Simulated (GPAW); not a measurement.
Two runs for the C K edge of atom 9 in MgCO3 (Magnesite, R-3c). Run A: GPAW, LDA, full core hole (charged cell), 10-atom cell with 4.6 Å between holes, 6×6×6 k points, dipole transitions, Gaussian full width 0.9 eV up to 4 eV, rising linearly to 3.5 eV at 25 eV. Run B differs in one choice.

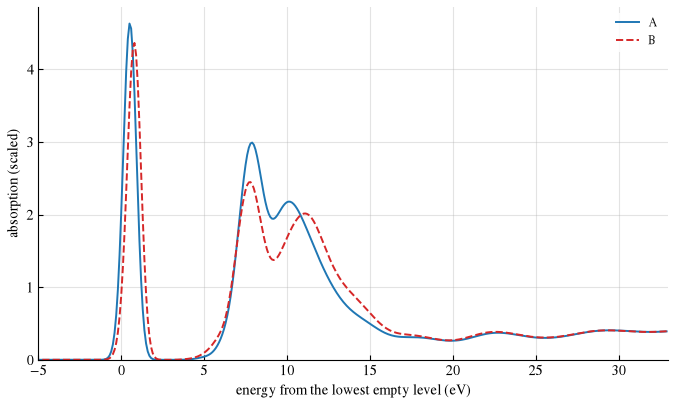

Energy from the lowest empty level; intensity scaled to a mean of 1 over the first 20 eV.

Question: What was changed?
a) the size of the supercell
b) the plane-wave cutoff
c) the k mesh of the spectrum
d) the broadening

(b): run B changes the cutoff (eV) to 300. The scaled spectrum changes by 30 % r.m.s. A shift of +0.2 eV leaves 19 %. The highest intensity below 16 eV goes from 0.5 eV (4.63) to 0.8 eV (4.36). Other settings could leave a like mark; this is the one that was changed.

Measured cost of the runs behind these results (GPAW, LDA, MgCO3, 10 atoms), all on 2 MPI ranks of Arm Neoverse V2, shared host:

| run | k-mesh | cutoff | spectrum's k-mesh | empty bands | core hole | wall time |
| --- | --- | --- | --- | --- | --- | --- |
| SCF | 7×7×7 | 500 eV | – | – | – | 3.2 min |
| core-level spectrum | 5×5×5 | 500 eV | 6×6×6 | 59 | FCH | 4.2 min |
| core-level spectrum | 5×5×5 | 300 eV | 6×6×6 | 59 | FCH | 2.1 min |

[Hosts, paths, dates, database ids (printed as entryN), source tags and the programs' standing remarks are cut or masked in the printed files.]

[Lists of maxima count a maximum above −3 eV only where it reaches 4 % of the highest in the window and stands out from its surroundings by 2 % of it (1.5 % where it reaches 55 %); shoulders and weaker maxima are passed over, and of the rest the first, up to two pre-edge ones and the few strongest are named.]
